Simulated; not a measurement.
## CaO (Fm-3m): V_Ca, q = −1

Aim: the structure, spin and electronic states of V_Ca in CaO (Fm-3m) with charge −1. The model is a cell of 64 host atoms with 1 Ca taken out.

Calculated with an electronic-structure code; plane-wave PAW DFT, r2SCAN; relaxation and single points of a defect supercell at fixed charge in a uniform background.

### Step 1. Set-up

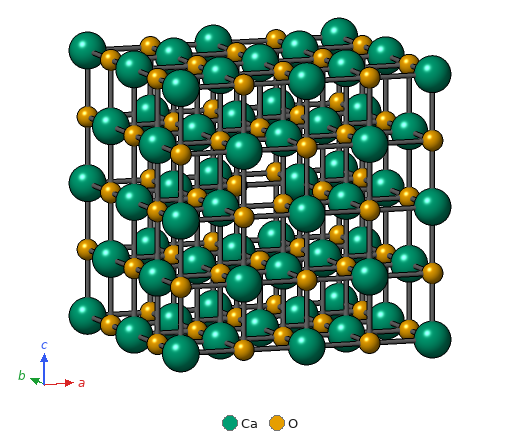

Start, viewed slightly off an axis; calcium teal, oxygen orange. Some periodic images of atoms are drawn too.

The cell holds 63 atoms: 31 Ca and 32 O. Cell: a = 9.591 Å, b = 9.591 Å, c = 9.591 Å, α = 90.0°, β = 90.0°, γ = 90.0°. It derives from CaO (space group Fm-3m). Nearest the centre at fractional (0.500, 0.500, 0.500): O61 at 2.40 Å, O62 at 2.40 Å, O31 at 2.40 Å, O46 at 2.40 Å, O53 at 2.40 Å, O60 at 2.40 Å, Ca59 at 3.39 Å, Ca28 at 3.39 Å. The cell carries charge −1.

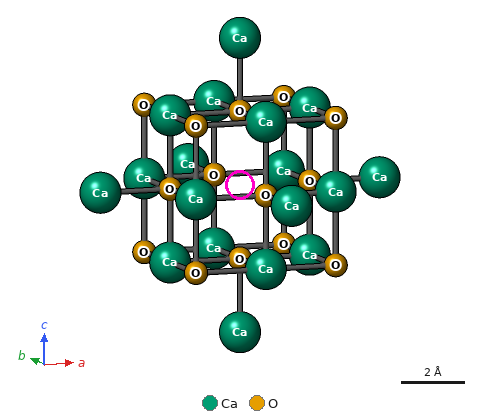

The atoms within 5 Å of the centre. A ring marks the centre wherever it is empty.

Screening for the image-charge correction: ε∞ = 3.85, ε0 = 16.67, computed on the host (DFPT, PBEsol, on the r2SCAN cell), and a cell off the functional's own equilibrium shifts the ionic part.

The cell's shortest repeat is 9.6 Å.

The run is spin-polarised, with the moment locked to 1 μB.

### Step 2. Geometry, r2SCAN

Each atom starts 0.05 Å or so off its site in a random direction: a symmetric start keeps its symmetry, and would miss off-centre moves and Jahn–Teller distortions. Forces are taken at one point at (¼, ¼, ¼). The cell holds 1 electron more than the neutral one, with a uniform background that keeps it neutral on the whole. The electron count is odd, so at least one spin is unpaired; this run locks the moment at 1 μB.

File qm1_M1.relax/input.yaml:

```yaml
crystal:
  lattice:
    - [9.59076955, 0.0, 0.0]
    - [0.0, 9.59076955, 0.0]
    - [0.0, 0.0, 9.59076955]
  atoms:
    - { symbol: Ca, position: [0.0, 0.0, 0.0] }
    - { symbol: Ca, position: [0.0, 0.25, 0.25] }
    - { symbol: Ca, position: [0.25, 0.0, 0.25] }
    - { symbol: Ca, position: [0.25, 0.25, 0.0] }
    - { symbol: O, position: [0.0, 0.0, 0.25] }
    - { symbol: O, position: [0.0, 0.25, 0.0] }
    - { symbol: O, position: [0.25, 0.0, 0.0] }
    - { symbol: O, position: [0.25, 0.25, 0.25] }
    - { symbol: Ca, position: [0.0, 0.0, 0.5] }
    - { symbol: Ca, position: [0.0, 0.25, 0.75] }
    - { symbol: Ca, position: [0.25, 0.0, 0.75] }
    - { symbol: Ca, position: [0.25, 0.25, 0.5] }
    - { symbol: O, position: [0.0, 0.0, 0.75] }
    - { symbol: O, position: [0.0, 0.25, 0.5] }
    - { symbol: O, position: [0.25, 0.0, 0.5] }
    - { symbol: O, position: [0.25, 0.25, 0.75] }
    - { symbol: Ca, position: [0.0, 0.5, 0.0] }
    - { symbol: Ca, position: [0.0, 0.75, 0.25] }
    - { symbol: Ca, position: [0.25, 0.5, 0.25] }
    - { symbol: Ca, position: [0.25, 0.75, 0.0] }
    - { symbol: O, position: [0.0, 0.5, 0.25] }
    - { symbol: O, position: [0.0, 0.75, 0.0] }
    - { symbol: O, position: [0.25, 0.5, 0.0] }
    - { symbol: O, position: [0.25, 0.75, 0.25] }
    - { symbol: Ca, position: [0.0, 0.5, 0.5] }
    - { symbol: Ca, position: [0.0, 0.75, 0.75] }
    - { symbol: Ca, position: [0.25, 0.5, 0.75] }
    - { symbol: Ca, position: [0.25, 0.75, 0.5] }
    - { symbol: O, position: [0.0, 0.5, 0.75] }
    - { symbol: O, position: [0.0, 0.75, 0.5] }
    - { symbol: O, position: [0.25, 0.5, 0.5] }
    - { symbol: O, position: [0.25, 0.75, 0.75] }
    - { symbol: Ca, position: [0.5, 0.0, 0.0] }
    - { symbol: Ca, position: [0.5, 0.25, 0.25] }
    - { symbol: Ca, position: [0.75, 0.0, 0.25] }
    - { symbol: Ca, position: [0.75, 0.25, 0.0] }
    - { symbol: O, position: [0.5, 0.0, 0.25] }
    - { symbol: O, position: [0.5, 0.25, 0.0] }
    - { symbol: O, position: [0.75, 0.0, 0.0] }
    - { symbol: O, position: [0.75, 0.25, 0.25] }
    - { symbol: Ca, position: [0.5, 0.0, 0.5] }
    - { symbol: Ca, position: [0.5, 0.25, 0.75] }
    - { symbol: Ca, position: [0.75, 0.0, 0.75] }
    - { symbol: Ca, position: [0.75, 0.25, 0.5] }
    - { symbol: O, position: [0.5, 0.0, 0.75] }
    - { symbol: O, position: [0.5, 0.25, 0.5] }
    - { symbol: O, position: [0.75, 0.0, 0.5] }
    - { symbol: O, position: [0.75, 0.25, 0.75] }
    - { symbol: Ca, position: [0.5, 0.5, 0.0] }
    - { symbol: Ca, position: [0.5, 0.75, 0.25] }
    - { symbol: Ca, position: [0.75, 0.5, 0.25] }
    - { symbol: Ca, position: [0.75, 0.75, 0.0] }
    - { symbol: O, position: [0.5, 0.5, 0.25] }
    - { symbol: O, position: [0.5, 0.75, 0.0] }
    - { symbol: O, position: [0.75, 0.5, 0.0] }
    - { symbol: O, position: [0.75, 0.75, 0.25] }
    - { symbol: Ca, position: [0.5, 0.75, 0.75] }
    - { symbol: Ca, position: [0.75, 0.5, 0.75] }
    - { symbol: Ca, position: [0.75, 0.75, 0.5] }
    - { symbol: O, position: [0.5, 0.5, 0.75] }
    - { symbol: O, position: [0.5, 0.75, 0.5] }
    - { symbol: O, position: [0.75, 0.5, 0.5] }
    - { symbol: O, position: [0.75, 0.75, 0.75] }
  host:
    repeats: [2, 2, 2]
    atoms:
      - { symbol: Ca, position: [0.0, 0.0, 0.0] }
      - { symbol: Ca, position: [0.0, 0.5, 0.5] }
      # ... 6 more atoms of the perfect host
total_charge: -1
basis:
  ecutwfc: 500
  xc_grid: 2
hamiltonian:
  xc: r2scan
  pseudopotentials: { kind: paw, paw: { folder: soft_1 } }
kpoints:
  mp_grid: { grid: [1, 1, 1], shift: [0.25, 0.25, 0.25] }
magnetization:
  spin_polarized: true
  initial_magnetization: 1
  spin_locking: { lock_magnetization: hard }
scf:
  occupations: { method: fixed }
  max_iter: 100
output:
  forces: true
  charged_corrections:
    epsilon: 3.85
    static_epsilon: 16.67
    defect_position: [0.5, 0.5, 0.5]
relax:
  f_tol: 0.02
  max_steps: 80
  random_displacement: { amplitude: 0.05, seed: 8287 }
checkpoint:
  write: "../qm1_M1.relax.run"
  compress: false
  write_wavefunctions: true
  write_every: 100000
```

The run is started by

```
$ dft run input.yaml --threads 4 --pin off --max-ram 15073MiB --backend cpu --events-out ev --progress --plain --runs-dir out
```

Numbers of over 12 decimals in the logs are rounded to 6 here.

The log of the run:

```text
[... repeated set-up lines and file paths are left out, and long positions are rounded to six places ...]
Warning: This run holds its total moment fixed (magnetization.spin_locking.lock_magnetization: hard) and mixes its density by anderson or broyden (scf.mixing.algorithm, typed or taken by auto). [...]
Engine: dft, aarch64-unknown-linux-gnu
Pseudopotentials: kind: paw
Pseudopotential: Ca, paw, valence charge 10, recommended cutoff 500 eV (meta_gga), soft_1/Ca.paw
Pseudopotential: O, paw, valence charge 6, recommended cutoff 500 eV (meta_gga), soft_1/O.paw
Functional definition: r2SCAN
  parameter k0 = 0.174
  parameter k1 = 0.065
  parameter a1 = 4.9479
  exchange = r2scan_x(k0 = k0, k1 = k1, a1 = a1)
  correlation = r2scan_c
Crystal: 63 atoms, lattice volume = 882.186 Å³
Basis set: ecut = 500 eV, 22335 PW (Γ), exchange–correlation on 144×144×144 points (8 copies of the dense FFT grid, shifted against one another)
Bands: 315, of which v1, the nominal top of the filled ones, is band 252 counted from 1 (251 counted from 0)
Symmetry: 1 space group operations
k-points: 1
Non-local potential: Ca, projectors of the file, l = 0: 3, l = 1: 2, l = 2: 2
Non-local potential: O, projectors of the file, l = 0: 2, l = 1: 2, l = 2: 1
PAW form: soft (Blöchl's): semilocal exchange-correlation on the pseudo side does not see the compensation charge
PAW frozen core: Ca, regenerated for the run's functional (the file was generated under x = pbe(κ = 0.804, μ = 0.219515), c = pbe(β = 0.066725))
PAW frozen core: O, regenerated for the run's functional (the file was generated under x = pbe(κ = 0.804, μ = 0.219515), c = pbe(β = 0.066725))
PAW one-centre angular grid: Ca, 302 points (default); XC on 160 Gauss nodes
PAW one-centre angular grid: O, 302 points (default); XC on 160 Gauss nodes
Initial density: superposition of atomic densities (chi_scale 0.1, normalization cell, long waves kept (reshape's long-wave potential 0.33 eV rms))
Starting moments: Σ|m| = 1 μB on 63 of 63 sites
Initial wavefunctions: pseudopotential atomic-orbital guess
Functional: x = r2scan, c = r2scan; τ floored in thin density (d = 2e-4 eV/Å³)
SCF iter   1: F=—  HF=-74778.250193 eV  |F-HF|=—  |Δ(HF+E_count)|=         —  Δρ=4.88e-2 (↑4.50e-2 ↓4.88e-2)  dr2=7.29e1  dr2_τ=4.26e-1  dr2_m=3.32e-1  M=1.000 μB ∫|m|=1.088 μB  β_m=1.20  ethr=3.10e-3  ⟨swp⟩=6.0  Hψ=1954  notcnv=0  defer=120
preconditioner: auto → Resta (q_TF=auto, 2.484 Å⁻¹)  ε∞=3.2  [insulator: Δε(μ)=0.167 eV  Ē_g=17.904 eV  n_scr=250 (ndim 8)  ℏωp=26.3 eV  f_vac=0.001  ε∞_Penn≈3.2]
spin=Collinear: Resta preconditioning applied to the charge; magnetization (m = ρ↑ − ρ↓) channel mixes plain (no charge-response kernel on spin).
SCF iter   2: F=—  HF=-74769.853387 eV  |F-HF|=—  |Δ(HF+E_count)|=    8.40e0  Δρ=1.86e-2 (↑1.86e-2 ↓1.86e-2)  dr2=1.33e1  dr2_τ=2.98e-1  dr2_m=1.27e-2  M=1.000 μB ∫|m|=1.170 μB  β_m=1.20  ethr=3.10e-3  ⟨swp⟩=3.5  Hψ=1417  notcnv=0  defer=114  κ⁻¹=1.0e0(r=1)
SCF iter   3: F=—  HF=-74769.635481 eV  |F-HF|=—  |Δ(HF+E_count)|=   2.18e-1  Δρ=1.81e-2 (↑1.20e-2 ↓1.81e-2)  dr2=7.91e0  dr2_τ=1.03e-1  dr2_m=3.92e-1  M=1.000 μB ∫|m|=1.291 μB  β_m=1.20  ethr=2.64e-3  ⟨swp⟩=2.5  Hψ=878  notcnv=0  defer=114  κ⁻¹=9.7e-2(r=2)
SCF iter   4: F=—  HF=-74770.182983 eV  |F-HF|=—  |Δ(HF+E_count)|=   5.48e-1  Δρ=1.04e-2 (↑9.75e-3 ↓1.04e-2)  dr2=4.21e0  dr2_τ=3.90e-2  dr2_m=1.09e-2  M=1.000 μB ∫|m|=1.233 μB  β_m=1.20  ethr=1.57e-3  ⟨swp⟩=2.0  Hψ=724  notcnv=0  defer=120  κ⁻¹=2.3e-2(r=3)
SCF iter   5: F=—  HF=-74771.480776 eV  |F-HF|=—  |Δ(HF+E_count)|=    1.30e0  Δρ=2.40e-2 (↑5.31e-3 ↓2.40e-2)  dr2=7.54e0  dr2_τ=1.38e-1  dr2_m=1.09e0  M=1.000 μB ∫|m|=1.382 μB  β_m=1.20  ethr=8.37e-4  ⟨swp⟩=4.0  Hψ=1384  notcnv=0  defer=116  κ⁻¹=4.3e-3(r=4)
SCF iter   6: F=—  HF=-74771.185172 eV  |F-HF|=—  |Δ(HF+E_count)|=   2.96e-1  Δρ=1.28e-2 (↑3.30e-3 ↓1.28e-2)  dr2=2.07e0  dr2_τ=3.61e-2  dr2_m=3.22e-1  M=1.000 μB ∫|m|=1.270 μB  β_m=1.20  ethr=8.37e-4  ⟨swp⟩=2.5  Hψ=797  notcnv=0  defer=121  κ⁻¹=4.3e-3(r=5)
SCF iter   7: F=—  HF=-74771.150199 eV  |F-HF|=—  |Δ(HF+E_count)|=   3.50e-2  Δρ=4.47e-3 (↑2.57e-3 ↓4.47e-3)  dr2=3.50e-1  dr2_τ=5.92e-3  dr2_m=2.71e-2  M=1.000 μB ∫|m|=1.210 μB  β_m=1.20  ethr=4.12e-4  ⟨swp⟩=2.0  Hψ=802  notcnv=0  defer=121  κ⁻¹=3.2e-3(r=6)
SCF iter   8: F=—  HF=-74771.166884 eV  |F-HF|=—  |Δ(HF+E_count)|=   1.67e-2  Δρ=3.31e-3 (↑2.06e-3 ↓3.31e-3)  dr2=1.74e-1  dr2_τ=3.49e-3  dr2_m=1.56e-2  M=1.000 μB ∫|m|=1.205 μB  β_m=1.20  ethr=6.97e-5  ⟨swp⟩=2.0  Hψ=719  notcnv=0  defer=123  κ⁻¹=1.5e-3(r=7)
SCF iter   9: F=—  HF=-74771.204299 eV  |F-HF|=—  |Δ(HF+E_count)|=   3.74e-2  Δρ=8.92e-3 (↑1.23e-3 ↓8.92e-3)  dr2=1.02e0  dr2_τ=1.63e-2  dr2_m=1.58e-1  M=1.000 μB ∫|m|=1.247 μB  β_m=1.20  ethr=3.45e-5  ⟨swp⟩=3.0  Hψ=733  notcnv=0  defer=123  κ⁻¹=3.3e-4(r=8)
SCF iter  10: F=—  HF=-74771.192688 eV  |F-HF|=—  |Δ(HF+E_count)|=   1.16e-2  Δρ=5.62e-3 (↑1.18e-3 ↓5.62e-3)  dr2=4.12e-1  dr2_τ=6.74e-3  dr2_m=6.07e-2  M=1.000 μB ∫|m|=1.224 μB  β_m=1.20  ethr=3.45e-5  ⟨swp⟩=2.0  Hψ=698  notcnv=0  defer=123  κ⁻¹=4.1e-4(r=8)
SCF iter  11: F=—  HF=-74771.198631 eV  |F-HF|=—  |Δ(HF+E_count)|=   5.94e-3  Δρ=4.86e-3 (↑8.09e-4 ↓4.86e-3)  dr2=3.08e-1  dr2_τ=4.90e-3  dr2_m=4.65e-2  M=1.000 μB ∫|m|=1.217 μB  β_m=1.20  ethr=3.45e-5  ⟨swp⟩=2.5  Hψ=719  notcnv=0  defer=123  κ⁻¹=4.5e-4(r=8)
SCF iter  12: F=—  HF=-74771.197621 eV  |F-HF|=—  |Δ(HF+E_count)|=   1.01e-3  Δρ=2.17e-3 (↑2.70e-4 ↓2.17e-3)  dr2=6.33e-2  dr2_τ=9.84e-4  dr2_m=9.11e-3  M=1.000 μB ∫|m|=1.210 μB  β_m=1.20  ethr=3.45e-5  ⟨swp⟩=2.0  Hψ=620  notcnv=0  defer=123  κ⁻¹=9.6e-5(r=8)
SCF iter  13: F=—  HF=-74771.197597 eV  |F-HF|=—  |Δ(HF+E_count)|=   2.40e-5  Δρ=7.85e-4 (↑1.59e-4 ↓7.85e-4)  dr2=7.59e-3  dr2_τ=1.33e-4  dr2_m=1.22e-3  M=1.000 μB ∫|m|=1.205 μB  β_m=1.20  ethr=1.26e-5  ⟨swp⟩=2.0  Hψ=523  notcnv=0  defer=123  κ⁻¹=6.4e-5(r=8)
SCF iter  14: F=—  HF=-74771.199282 eV  |F-HF|=—  |Δ(HF+E_count)|=   1.68e-3  Δρ=3.28e-4 (↑1.22e-4 ↓3.28e-4)  dr2=1.34e-3  dr2_τ=2.51e-5  dr2_m=1.96e-4  M=1.000 μB ∫|m|=1.206 μB  β_m=1.20  ethr=1.51e-6  ⟨swp⟩=2.0  Hψ=680  notcnv=0  defer=117  κ⁻¹=2.7e-5(r=8)
SCF iter  15: F=—  HF=-74771.199443 eV  |F-HF|=—  |Δ(HF+E_count)|=   1.62e-4  Δρ=1.86e-4 (↑9.60e-5 ↓1.86e-4)  dr2=4.85e-4  dr2_τ=9.62e-6  dr2_m=5.97e-5  M=1.000 μB ∫|m|=1.206 μB  β_m=1.20  ethr=2.67e-7  ⟨swp⟩=2.0  Hψ=716  notcnv=0  defer=120  κ⁻¹=2.5e-5(r=8)
SCF iter  16: F=—  HF=-74771.199531 eV  |F-HF|=—  |Δ(HF+E_count)|=   8.81e-5  Δρ=4.38e-5 (↑3.76e-5 ↓4.38e-5)  dr2=4.28e-5  dr2_τ=7.82e-7  dr2_m=1.79e-6  M=1.000 μB ∫|m|=1.206 μB  β_m=1.20  ethr=9.65e-8  ⟨swp⟩=2.0  Hψ=714  notcnv=0  defer=122  κ⁻¹=1.4e-5(r=8)
[...]
SCF iter  12: F=—  HF=-74773.047104 eV  |F-HF|=—  |Δ(HF+E_count)|=   9.08e-9  Δρ=2.12e-6 (↑4.37e-7 ↓2.12e-6)  dr2=6.00e-8  dr2_τ=1.01e-9  dr2_m=8.96e-9  M=1.000 μB ∫|m|=1.206 μB  β_m=1.20  ethr=1.99e-11  ⟨swp⟩=2.0  Hψ=1657  notcnv=0  κ⁻¹=1.9e-7(r=8)
SCF iter  13: F=—  HF=-74773.047104 eV  |F-HF|=—  |Δ(HF+E_count)|=   2.31e-9  Δρ=2.22e-6 (↑2.34e-7 ↓2.22e-6)  dr2=6.47e-8  dr2_τ=9.91e-10  dr2_m=9.63e-9  M=1.000 μB ∫|m|=1.206 μB  β_m=1.20  ethr=1.19e-11  ⟨swp⟩=2.0  Hψ=1077  notcnv=0  κ⁻¹=1.2e-7(r=8)
SCF iter  14: F=—  HF=-74773.047104 eV  |F-HF|=—  |Δ(HF+E_count)|=  3.49e-10  Δρ=1.45e-6 (↑1.02e-7 ↓1.45e-6)  dr2=2.83e-8  dr2_τ=4.29e-10  dr2_m=4.27e-9  M=1.000 μB ∫|m|=1.206 μB  β_m=1.20  ethr=1.19e-11  ⟨swp⟩=2.0  Hψ=1079  notcnv=0  κ⁻¹=1.0e-7(r=8)
SCF iter  15: F=-74773.047104 eV  HF=-74773.047104 eV  |F-HF|=3.04e-9  |Δ(HF+E_count)|=  7.28e-11  Δρ=5.43e-7 (↑4.41e-8 ↓5.43e-7)  dr2=3.97e-9  dr2_τ=5.99e-11  dr2_m=5.95e-10  M=1.000 μB ∫|m|=1.206 μB  ethr=5.63e-12  ⟨swp⟩=2.0  Hψ=1077  notcnv=0
SCF 7 converged in 15 iterations: F = -74773.047104 eV  dr2 = 3.97e-9
relax step   7: F+E_penalty+E_count = -74773.04710423 eV  Δ(F+E_penalty+E_count) = -2.069e-4 eV  max|allowed force component| = 1.956e-3 eV/Å  Δτ_max = 0.0048 Å  (15 SCF iters, accepted)
NSCF: frozen V_eff on 1 k-points
the band table was solved once a step of the walk had ended and its energy, with any forces and stress, was formed, with the checks that follow a solve (2818 applications of the Hamiltonian). They found nothing against the state; [...]
iter 1 solved again at ethr=1.00e-12 eV; its pass at ethr=3.10e-3 eV (dr2=3.90e-9 eV) is discarded
SCF iter   1: F=—  HF=-74773.047104 eV  |F-HF|=—  |Δ(HF+E_count)|=         —  Δρ=5.43e-7 (↑4.06e-8 ↓5.43e-7)  dr2=3.97e-9  dr2_τ=5.99e-11  dr2_m=5.93e-10  M=1.000 μB ∫|m|=1.206 μB  β_m=1.20  ethr=1.00e-12  ⟨swp⟩=2.0  Hψ=2255  notcnv=0
SCF iter   2: F=—  HF=-74773.047104 eV  |F-HF|=—  |Δ(HF+E_count)|=  4.37e-11  Δρ=1.72e-6 (↑1.47e-7 ↓1.72e-6)  dr2=3.29e-8  dr2_τ=7.10e-10  dr2_m=6.75e-9  M=1.000 μB ∫|m|=1.206 μB  β_m=1.20  ethr=1.00e-12  ⟨swp⟩=2.0  Hψ=975  notcnv=0  κ⁻¹=1.0e0(r=1)
SCF iter   3: F=—  HF=-74773.047104 eV  |F-HF|=—  |Δ(HF+E_count)|=  4.37e-11  Δρ=5.96e-7 (↑3.17e-8 ↓5.96e-7)  dr2=4.66e-9  dr2_τ=7.20e-11  dr2_m=7.01e-10  M=1.000 μB ∫|m|=1.206 μB  β_m=1.20  ethr=1.00e-12  ⟨swp⟩=2.0  Hψ=969  notcnv=0  κ⁻¹=6.8e-4(r=2)
SCF iter   4: F=-74773.047104 eV  HF=-74773.047104 eV  |F-HF|=7.86e-10  |Δ(HF+E_count)|=  1.46e-11  Δρ=3.00e-7 (↑3.50e-8 ↓3.00e-7)  dr2=1.08e-9  dr2_τ=1.76e-11  dr2_m=2.07e-10  M=1.000 μB ∫|m|=1.206 μB  ethr=1.00e-12  ⟨swp⟩=1.5  Hψ=644  notcnv=0
SCF 8 converged in 4 iterations: F = -74773.047104 eV  dr2 = 1.08e-9
NSCF: frozen V_eff on 1 k-points
the band table was solved once a step of the walk had ended and its energy, with any forces and stress, was formed, with the checks that follow a solve (1918 applications of the Hamiltonian). They found nothing against the state; [...]
SCF converged after 4 iterations
Stability not checked: this state was not tested for a lower state beside it, because the mixer in use, unlike msr1, does not test its closes by its own steps (another_mixer; see scf.mixing.algorithm and scf.lower_state_search)
Magnetization: 1.0000 μB (252.0000 up, 251.0000 down)
Absolute magnetization: 1.2096 μB (∫|ρ↑−ρ↓|, with the PAW one-centre terms)
Spin contamination: 0.0047 ħ² per cell (⟨S²⟩ above its minimum at these occupations)
Per-site moments (μB) at R_I (Å): [(-1.1752501790707891e-5, 0.986854), (-0.000173062, 0.984909), (-0.000173768, 0.984903), [... 60 left out ...]
Free energy (F): -74773.047104 eV
Harris-Foulkes:  -74773.047104 eV  (|F-HF|=7.86e-10)
Internal energy: -74773.047104 eV  (E = F + TS)
E sigma→0 (E₀):  -74773.047104 eV
Fermi energy:    7.210242 (↑ 6.877392, ↓ 7.210242) eV
--- Per-component energies (eV) ---
  E_band       = -3665.530474
  E_kinetic    = 13406.603819
  E_local      = -28943.078596  (includes V_loc(G=0)·N_el)
  E_nonlocal   = 4435.214836
  E_hartree    = 9714.165559
  E_xc         = -6282.224938
  E_vxc        = -8947.810285  (∫ρ·V_xc dr)
  E_paw        = -32274.951653  (= ΣΔE_a)
  E_vpaw       = -3595.486726  (= ΣTr[D̂ρ^β])
  E_aug_tail   = 0.008556  (compensation charges beyond the density's cutoff)
  E_vtau       = 550.686796  (kinetic-family band-sum trace: ∫τ·v_τ [+ j·A + Jᵃ·Aᵃ] dr)
  E_ewald      = -34820.921940
  E_core_change = -7.862748  (= ΣΔE_core)
  E_smearing   = -0.000000  (= −TS)
  E_closure    = 0.000000  (closes the sum)
  E_deformation_potential = -18.827428  (in the stress; not in F)
  Σ components = -74773.047104   (vs F -74773.047104, Δ=0.00e0)
--- Forces (eV/Å), atoms counted from 1 ---
  atom   1  Ca    -0.00093840     0.00204863    -0.00177493
  atom   2  Ca    -0.00193149     0.00174089     0.00016499
  [... 9 atoms left out ...]
  atom  12  Ca     0.00008447     0.00082099    -0.00093492
  [... 6 atoms left out ...]
  atom  19  Ca    -0.00063921     0.00278727    -0.00201530
  [... 11 atoms left out ...]
  atom  31  O     -0.00213702     0.00205293    -0.00195106
  [... 10 atoms left out ...]
  atom  42  Ca    -0.00038495     0.00185212    -0.00267717
  [... 1 atom left out ...]
  atom  44  Ca    -0.00097889    -0.00005477    -0.00212966
  [... 1 atom left out ...]
  atom  46  O     -0.00057046     0.00307300    -0.00124830
  [... 6 atoms left out ...]
  atom  53  O     -0.00127917     0.00246419    -0.00251019
  [... 6 atoms left out ...]
  atom  60  O     -0.00063430     0.00173722    -0.00088690
  atom  61  O     -0.00110254     0.00135730    -0.00214864
  atom  62  O      0.00040048     0.00173181    -0.00119086
  [... 1 atom left out ...]
  max |Σ_I F_I| component: 1.21e-1 eV/Å
--- Charged-cell corrections in eV (Makov–Payne, q = -1.000 e, ε = 16.670) ---
  F (periodic)     = -74773.047104  (uncorrected; the corrections below are reported, never added to it)
  E_corr1          = +0.127773  (monopole, q²α_M/2εL)
  F Makov-Payne    = -74772.919332  (F + E_corr1; no measured alignment; for a localised charge, not one spread in a band: unchecked)
  no potential alignment in this run, which stands beside a crystal: run the host's input off dft write-host-input, and read the two finished runs by dft place-levels (neither reads a slab, a wire or a sheet, whose cell leaves a vacuum)
--- Band table (eV) ---
  k-point 0 ↑: bands = ["-31.9967", "-31.9704", "-31.9684", "-31.9682", [... 307 left out ...] "15.2885", "15.2897", "15.3216", "15.3243"]
  k-point 0 ↓: bands = ["-31.9973", "-31.9710", "-31.9690", "-31.9688", [... 307 left out ...] "15.2918", "15.2928", "15.3251", "15.3261"]
--- Relaxed structure (7 steps of the walk, 7 accepted, 0 SCFs on fresh bases) ---
  F+E_penalty+E_count = -74773.04710423 eV   max|allowed force component| = 1.956e-3 eV/Å
  atoms:
    - { symbol: Ca, position: [0.000170, -0.000507, 0.000451] }
    - { symbol: Ca, position: [0.000146, 0.250499, 0.251436] }
    [... 9 atoms left out ...]
    - { symbol: Ca, position: [0.254401, 0.253802, 0.500405] }
    [... 6 atoms left out ...]
    - { symbol: Ca, position: [0.254690, 0.499311, 0.254830] }
    [... 11 atoms left out ...]
    - { symbol: O, position: [0.233911, 0.499962, 0.499426] }
    [... 10 atoms left out ...]
    - { symbol: Ca, position: [0.500188, 0.253639, 0.746319] }
    [... 1 atom left out ...]
    - { symbol: Ca, position: [0.745635, 0.253978, 0.500514] }
    [... 1 atom left out ...]
    - { symbol: O, position: [0.499035, 0.232946, 0.501211] }
    [... 6 atoms left out ...]
    - { symbol: O, position: [0.500870, 0.498148, 0.234283] }
    [... 6 atoms left out ...]
    - { symbol: O, position: [0.501395, 0.498712, 0.766950] }
    - { symbol: O, position: [0.499604, 0.765663, 0.501781] }
    - { symbol: O, position: [0.766562, 0.500524, 0.499948] }
    [... 1 atom left out ...]
```

The job ended after 8.7 min (4 threads of Arm Neoverse V2, shared host; peak memory 4.1 GiB; 34 min of CPU time).

(Part 1 of 2 ends here.)

[Logs are printed without paths, hosts, clocks, repeated set-up lines and the standing remarks that a program may print on its own settings, such as how far it seeks lower states.]

[Hosts, paths, dates, database ids (printed as entryN), source tags and the programs' standing remarks are cut or masked in the printed files.]

[A defect's name tells the site on which it was built; relaxed atoms can leave that site.]

[For some hosts the program warned that the k-mesh of the response run may be too coarse for force constants and the static dielectric constant; such warnings are not shown here.]
